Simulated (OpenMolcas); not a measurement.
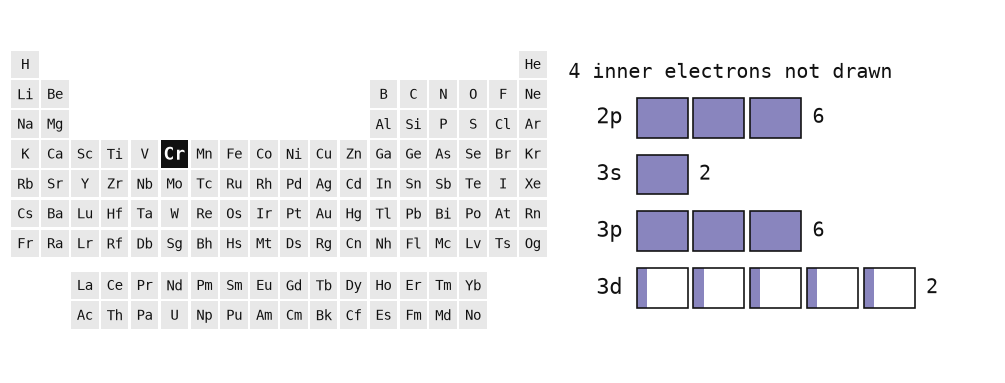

Figure 1. Left, the place of chromium in the periodic table; right, the outer shells of the leading configuration of the lowest level: a box for each of the 2l + 1 orbitals, shaded by the share of the shell that is filled, with the electron count at the right.

# Multiconfigurational calculation, with input and output: Cr⁴⁺

System: Cr⁴⁺, among 4 point charges of −0.75 e at 1.9 Å, tetrahedron (Td), whose field is part of the energies.
Method: state-averaged CASSCF, active space 2 electrons in the shell 3d, basis ANO-RCC-VDZP, DKH2 scalar Hamiltonian, spin-orbit coupling by RASSI with atomic mean-field integrals (OpenMolcas).

### Input
```
&GATEWAY
Coord
1

Cr 0.0 0.0 0.0
Basis=ANO-RCC-VDZP
Group=NoSym
NoMove
AngMom=0.0 0.0 0.0
AMFI
XField
4 Angstrom 0
1.096966 1.096966 1.096966 -0.750000
1.096966 -1.096966 -1.096966 -0.750000
-1.096966 1.096966 -1.096966 -0.750000
-1.096966 -1.096966 1.096966 -0.750000
&SEWARD
&RASSCF
FileOrb=start.orb
Symmetry=1
Spin=3
nActEl=2 0 0
Inactive=9
Ras2=5
CIRoot=10 10 1
SDav=10
CIMx=300
Iter=120 100
PrWF=0.3
OrbListing=Nothing
MaxOrb=0
>>> COPY $Project.JobIph JOB001
&RASSCF
FileOrb=start.orb
Symmetry=1
Spin=1
nActEl=2 0 0
Inactive=9
Ras2=5
CIRoot=15 15 1
SDav=15
CIMx=300
Iter=120 100
PrWF=0.3
OrbListing=Nothing
MaxOrb=0
>>> COPY $Project.JobIph JOB002
&RASSI
NrOfJobIphs=2 10 15
1 2 3 4 5 6 7 8 9 10
1 2 3 4 5 6 7 8 9 10 11 12 13 14 15
IphNames
JOB001
JOB002
EJob
SpinOrbit
DIPRint=1.0
SOCoupling=1000.0
Subsets=2
Property=9
'ANGMOM' 1 'ANGMOM' 2 'ANGMOM' 3 'MLTPL  1' 1 'MLTPL  1' 2 'MLTPL  1' 3
'AMFI' 1 'AMFI' 2 'AMFI' 3
SOProperty=3
'ANGMOM' 1 'ANGMOM' 2 'ANGMOM' 3
```

The file start.orb holds starting orbitals from an earlier step. A driver script formed the levels outside the program, from RASSI's spin-orbit matrix and the active-space energies, averaged over the components of each term or state.

Hardware: 1 thread of Arm Neoverse V1, 24 GiB of memory available, shared host.

Command:
```bash
OMP_NUM_THREADS=1 MOLCAS_MEM=1689 MOLCAS_PROJECT=a pymolcas a.inp > a.log  # once for each step of the input, in one work folder
```

### Log (extracts)
```
--- SEWARD ---
Basis set label: CR.ANO-RCC...5S4P2D1F.

      Electronic valence basis set:
      ------------------
      Associated Effective Charge  24.000000 au
      Associated Actual Charge     24.000000 au
      Nuclear Model: Point charge

      Shell  nPrim  nBasis  Cartesian Spherical Contaminant
         s      21       5        X
         p      15       4        X
         d      10       2                 X
         f       6       1                 X
                  Relativistic Douglas-Kroll-Hess integrals:
                    - DKH order of Hamiltonian: 2
                    - DKH order of Properties : 0
                  Atomic mean-field integrals
--- RASSCF ---
Wave function specifications:
      -----------------------------

      Number of closed shell electrons          18
      Number of electrons in active shells       2
      Max number of holes in RAS1 space          0
      Max nr of electrons in RAS3 space          0
      Number of inactive orbitals                9
      Number of active orbitals                  5
      Number of secondary orbitals              20
      Spin quantum number                      1.0
      State symmetry                             1
Orbital specifications:
      -----------------------

      Symmetry species                           1
                                                 a
      Frozen orbitals                            0
      Inactive orbitals                          9
      Active orbitals                            5
      RAS1 orbitals                              0
      RAS2 orbitals                              5
      RAS3 orbitals                              0
      Secondary orbitals                        20
      Deleted orbitals                           0
      Number of basis functions                 34
      Number of CSFs                            10
      Number of root(s) required                10
      Iter CI   SX   CI       RASSCF       Energy    max ROT     max BLB   max BLB  Level Ln srch  Step   QN
          iter iter root      energy       change     param      element    value   shift minimum  type update
 Nr of preliminary CI iterations:   1
      Total energies have been shifted. Add                -1000.00 au
        1   1    7    0   -48.86360308    0.00E+00  -2.88E-01*   8  21 1 -5.93E-01*  0.00   0.00    SX    NO
        2   1    6    0   -49.30251097   -4.39E-01*  3.11E-02    7  20 1  1.77E-01*  0.00   0.00    SX    NO
        3   1    6    0   -49.31364148   -1.11E-02* -2.42E-02    8  21 1 -2.99E-02*  0.00   0.00    SX    NO
        4   1    5    0   -49.31475458   -1.11E-03* -9.82E-03    7  20 1  1.50E-02*  0.00   0.00    SX    NO
        5   1    5    0   -49.31494746   -1.93E-04*  2.96E-03    9  22 1 -6.26E-03*  0.00   0.69    QN   YES
        6   1    4    0   -49.31499539   -4.79E-05* -2.48E-04    8  21 1 -1.28E-04*  0.00   1.02    QN   YES
        7   1    4    0   -49.31499544   -5.34E-08*  9.70E-05   10  19 1 -4.37E-05   0.00   0.69    QN   YES
        8   1    3    0   -49.31499546   -1.52E-08* -1.80E-06    7  11 1  7.04E-06   0.00   1.00    QN   YES
        9   1    3    0   -49.31499546   -6.18E-11  -8.24E-07    7  11 1  2.21E-06   0.00   1.29    QN   YES
      Convergence after  9 iterations
       10   1    3    0   -49.31499546   -6.14E-12  -8.24E-07    6  16 1 -4.96E-08   0.00   1.29    QN   YES
      Natural orbitals and occupation numbers for root  1
      sym 1:   0.000000   0.000000   1.000000  -0.000000   1.000000
      Natural orbitals and occupation numbers for root  2
      sym 1:   0.151916   0.000000   0.848084   0.848084   0.151916
      Natural orbitals and occupation numbers for root  3
      sym 1:  -0.000000   0.984736   0.015264   0.015264   0.984736
::    RASSCF root number  1 Total energy:  -1049.34478740
::    RASSCF root number  2 Total energy:  -1049.34174007
::    RASSCF root number  3 Total energy:  -1049.34174007
::    RASSCF root number  4 Total energy:  -1049.34174007
::    RASSCF root number  5 Total energy:  -1049.33931198
::    RASSCF root number  6 Total energy:  -1049.33931198
::    RASSCF root number  7 Total energy:  -1049.33931198
::    RASSCF root number  8 Total energy:  -1049.25400367
::    RASSCF root number  9 Total energy:  -1049.25400367
::    RASSCF root number 10 Total energy:  -1049.25400367
--- RASSCF ---
Wave function specifications:
      -----------------------------

      Number of closed shell electrons          18
      Number of electrons in active shells       2
      Max number of holes in RAS1 space          0
      Max nr of electrons in RAS3 space          0
      Number of inactive orbitals                9
      Number of active orbitals                  5
      Number of secondary orbitals              20
      Spin quantum number                      0.0
      State symmetry                             1
Orbital specifications:
      -----------------------

      Symmetry species                           1
                                                 a
      Frozen orbitals                            0
      Inactive orbitals                          9
      Active orbitals                            5
      RAS1 orbitals                              0
      RAS2 orbitals                              5
      RAS3 orbitals                              0
      Secondary orbitals                        20
      Deleted orbitals                           0
      Number of basis functions                 34
      Number of CSFs                            15
      Number of root(s) required                15
      Iter CI   SX   CI       RASSCF       Energy    max ROT     max BLB   max BLB  Level Ln srch  Step   QN
          iter iter root      energy       change     param      element    value   shift minimum  type update
 Nr of preliminary CI iterations:   1
      Total energies have been shifted. Add                -1000.00 au
        1   1    5    0   -49.22997194    0.00E+00   1.71E-02   14  27 1 -8.54E-03*  0.00   0.00    SX    NO
        2   1    5    0   -49.23050892   -5.37E-04* -4.75E-03    7  20 1 -8.46E-03*  0.00   0.00    SX    NO
        3   1    5    0   -49.23056305   -5.41E-05*  2.10E-03    7  20 1  3.22E-03*  0.00   0.00    SX    NO
        4   1    5    0   -49.23057248   -9.44E-06*  8.80E-04    7  20 1 -1.37E-03*  0.00   0.00    SX    NO
        5   1    4    0   -49.23057420   -1.71E-06*  2.59E-04    7  20 1  5.79E-04*  0.00   0.70    QN   YES
        6   1    3    0   -49.23057458   -3.83E-07* -1.11E-05   10  19 1 -3.31E-06   0.00   1.00    QN   YES
        7   1    3    0   -49.23057458   -8.28E-11   3.32E-06   10  19 1  1.42E-06   0.00   0.70    QN   YES
      Convergence after  7 iterations
        8   1    3    0   -49.23057458   -1.30E-11   3.32E-06    7  11 1 -1.51E-07   0.00   0.70    QN   YES
      Natural orbitals and occupation numbers for root  1
      sym 1:   0.070390   0.462759   0.647332   0.172187   0.647332
      Natural orbitals and occupation numbers for root  2
      sym 1:   0.298037   0.007464   0.647332   0.399834   0.647332
      Natural orbitals and occupation numbers for root  3
      sym 1:   0.554029   0.525523   0.290773   0.573336   0.056339
::    RASSCF root number  1 Total energy:  -1049.26970126
::    RASSCF root number  2 Total energy:  -1049.26970126
::    RASSCF root number  3 Total energy:  -1049.26765042
::    RASSCF root number  4 Total energy:  -1049.26765042
::    RASSCF root number  5 Total energy:  -1049.26765042
::    RASSCF root number  6 Total energy:  -1049.22962159
::    RASSCF root number  7 Total energy:  -1049.22889247
::    RASSCF root number  8 Total energy:  -1049.22889247
::    RASSCF root number  9 Total energy:  -1049.22889247
::    RASSCF root number 10 Total energy:  -1049.22816406
::    RASSCF root number 11 Total energy:  -1049.22816406
::    RASSCF root number 12 Total energy:  -1049.22691820
::    RASSCF root number 13 Total energy:  -1049.22691820
::    RASSCF root number 14 Total energy:  -1049.22691820
::    RASSCF root number 15 Total energy:  -1049.06288319
--- RASSI ---
SPIN-FREE ENERGIES:
  (Shifted by EMIN (a.u.) =      -1049.3447874015)

 SF State       Relative EMIN(au)   Rel lowest level(eV)    D:o, cm**(-1)      L_eff

     1             0.0000000000        0.0000000000              0.0000         3.0
     2             0.0030473267        0.0829219851            668.8109         3.0
     3             0.0030473267        0.0829219851            668.8109         3.0
     4             0.0030473267        0.0829219851            668.8109         3.0
     5             0.0054754217        0.1489938161           1201.7162         3.0
     6             0.0054754217        0.1489938161           1201.7162         3.0
     7             0.0054754217        0.1489938161           1201.7162         3.0
    11             0.0750861460        2.0431981203          16479.5042         2.0
    12             0.0750861460        2.0431981203          16479.5042         2.0
    13             0.0771369791        2.0990041320          16929.6101         2.0
    14             0.0771369791        2.0990041320          16929.6101         2.0
    15             0.0771369791        2.0990041320          16929.6101         2.0
    10             0.0907837304        2.4703511540          19924.7258         1.0
     8             0.0907837304        2.4703511540          19924.7258         1.0
     9             0.0907837304        2.4703511540          19924.7258         1.0
    16             0.1151658066        3.1338212470          25275.9730         4.0
    17             0.1158949293        3.1536616856          25435.9969         4.0
    18             0.1158949293        3.1536616856          25435.9969         4.0
    19             0.1158949293        3.1536616856          25435.9969         4.0
    20             0.1166233416        3.1734827925          25595.8649         4.0
    21             0.1166233416        3.1734827925          25595.8649         4.0
    22             0.1178691966        3.2073842358          25869.2985         4.0
    23             0.1178691966        3.2073842358          25869.2985         4.0
    24             0.1178691966        3.2073842358          25869.2985         4.0
    25             0.2819042068        7.6710042544          61870.8219         0.0
     Dipole printing threshold changed to   1.00000000E+00

++ Dipole transition strengths (spin-free states):
   -----------------------------------------------
     for osc. strength at least  1.00000000E+00

  ( Max oscillator strength is only    5.7485421561149313E-007 )
--
Eigenvalues of complex Hamiltonian:
   -----------------------------------
  (Shifted by EMIN (a.u.) =      -1049.3447874015)

 SO State       Relative EMIN(au)   Rel lowest level(eV)    D:o, cm**(-1)     J-value

     1            -0.0013842344        0.0000000000              0.0000         1.9
     2            -0.0013842344        0.0000000000              0.0000         1.7
     3            -0.0013842344        0.0000000000              0.0000         2.0
     4             0.0011670020        0.0694226815            559.9317         1.5
     5             0.0011670020        0.0694226815            559.9317         1.8
     6             0.0022722445        0.0994978605            802.5044         2.4
     7             0.0028071527        0.1140534542            919.9031         2.5
     8             0.0028071527        0.1140534542            919.9031         2.4
     9             0.0028071527        0.1140534542            919.9031         2.5
    10             0.0028413308        0.1149834875            927.4044         2.3
    11             0.0028413308        0.1149834875            927.4044         2.2
    12             0.0028413308        0.1149834875            927.4044         2.8
    13             0.0054585710        0.1862022222           1501.8222         2.8
    14             0.0054585710        0.1862022222           1501.8222         2.8
    15             0.0054585710        0.1862022222           1501.8222         3.1
    16             0.0064827830        0.2140724489           1726.6107         2.8
    17             0.0064827830        0.2140724489           1726.6107         3.4
    18             0.0072082932        0.2338145878           1885.8418         3.6
    19             0.0072082932        0.2338145878           1885.8418         3.7
    20             0.0072082932        0.2338145878           1885.8418         1.7
    21             0.0077753114        0.2492439401           2010.2880         3.2
    22             0.0748771205        2.0751771847          16737.4328         1.0
    23             0.0748771205        2.0751771847          16737.4328         2.0
    24             0.0768675964        2.1293407940          17174.2917         1.4
    25             0.0768675964        2.1293407940          17174.2917         1.7
    26             0.0768675964        2.1293407940          17174.2917         1.5
    27             0.0891636087        2.4639323343          19872.9545         0.0
    28             0.0900103194        2.4869725040          20058.7860         0.6
    29             0.0900103194        2.4869725040          20058.7860         1.0
    30             0.0900103194        2.4869725040          20058.7860         0.6
    31             0.0918431381        2.5368460436          20461.0432         1.4
    32             0.0918431381        2.5368460436          20461.0432         1.7
    33             0.0918982907        2.5383468223          20473.1478         1.7
    34             0.0918982907        2.5383468223          20473.1478         1.2
    35             0.0918982907        2.5383468223          20473.1478         1.8
    36             0.1151878910        3.1720891310          25584.6243         3.2
    37             0.1159165472        3.1919168762          25744.5458         3.8
    38             0.1159165472        3.1919168762          25744.5458         3.6
    39             0.1159165472        3.1919168762          25744.5458         1.8
    40             0.1166459229        3.2117641993          25904.6253         3.0
    41             0.1166459229        3.2117641993          25904.6253         3.3
Weights of the five most important spin-orbit-free states for each spin-orbit state.

 SO State  Total energy (au)           Spin-free states, spin, and weights
 -------------------------------------------------------------------------------------------------------
    1        -0.001384       1 1.0  0.7106    4 1.0  0.1184    2 1.0  0.0940    3 1.0  0.0561    6 1.0  0.0089
    2        -0.001384       1 1.0  0.7106    2 1.0  0.1227    3 1.0  0.1175    4 1.0  0.0283    5 1.0  0.0100
    3        -0.001384       1 1.0  0.7106    4 1.0  0.1218    3 1.0  0.0949    2 1.0  0.0518    6 1.0  0.0100
    4         0.001167       2 1.0  0.3045    4 1.0  0.2653    7 1.0  0.2372    6 1.0  0.1074    5 1.0  0.0736
    5         0.001167       3 1.0  0.3762    5 1.0  0.2052    6 1.0  0.1715    4 1.0  0.1218    2 1.0  0.0827
    6         0.002272       3 1.0  0.3333    2 1.0  0.3333    4 1.0  0.3333    5 1.0  0.0000    1 1.0  0.0000
    7         0.002807       1 1.0  0.2338    7 1.0  0.1935    3 1.0  0.1887    4 1.0  0.1856    6 1.0  0.1729
    8         0.002807       1 1.0  0.2338    4 1.0  0.1891    2 1.0  0.1886    6 1.0  0.1884    5 1.0  0.1805
    9         0.002807       1 1.0  0.2338    3 1.0  0.1890    5 1.0  0.1860    2 1.0  0.1856    7 1.0  0.1754
   10         0.002841       4 1.0  0.4315    3 1.0  0.2667    2 1.0  0.1677    6 1.0  0.0608    7 1.0  0.0436
   11         0.002841       4 1.0  0.4291    2 1.0  0.2739    3 1.0  0.1629    6 1.0  0.0632    5 1.0  0.0422
   12         0.002841       3 1.0  0.4363    2 1.0  0.4243    5 1.0  0.0621    7 1.0  0.0619    6 1.0  0.0101
```

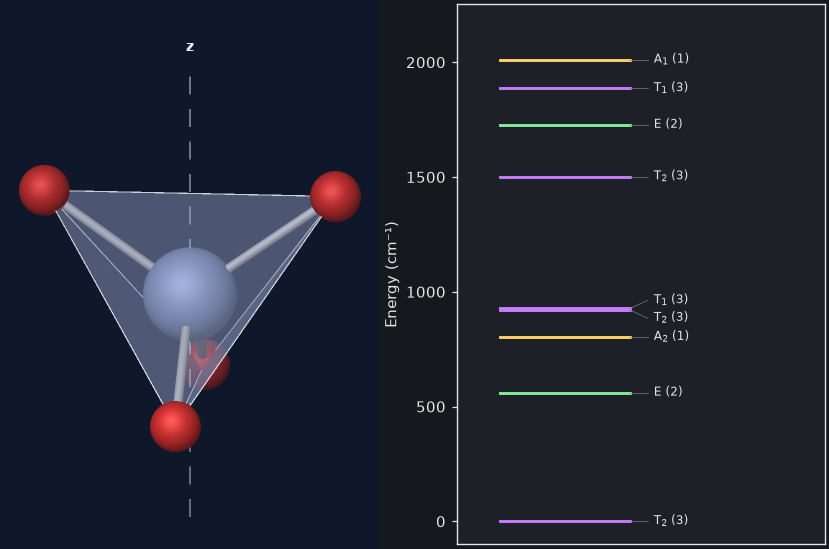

Figure 2. Cr⁴⁺ (3d²) among 4 point charges of −0.75 e at 1.9 Å, arranged as: tetrahedron (Td), with its levels. Labels give the representation in O, Td, D4 or D3 as the site allows (double group for half-integer spin) where it could be assigned and, in brackets, the degeneracy; spin-free states, where drawn, share the zero of the spin-orbit levels. The ground level is T₂, 3-fold degenerate, 100 % from states of spin multiplicity 3. The next level lies at 560 cm⁻¹ (E).

### Key numbers

| quantity | value |
| --- | --- |
| outcome | converged |
| energy of the lowest spin-free term | −1049.34479 hartree |
| energy of the lowest spin-orbit level | −1049.34617 hartree |
| largest spread among components of a term | 0.0 cm⁻¹ |
| wall time | 5.1 s |

### Notes

Without dynamic correlation the splittings between terms come out too large, often by 20 to 50 %. Limits: point charges lack covalency, field too small at true ligand charges.
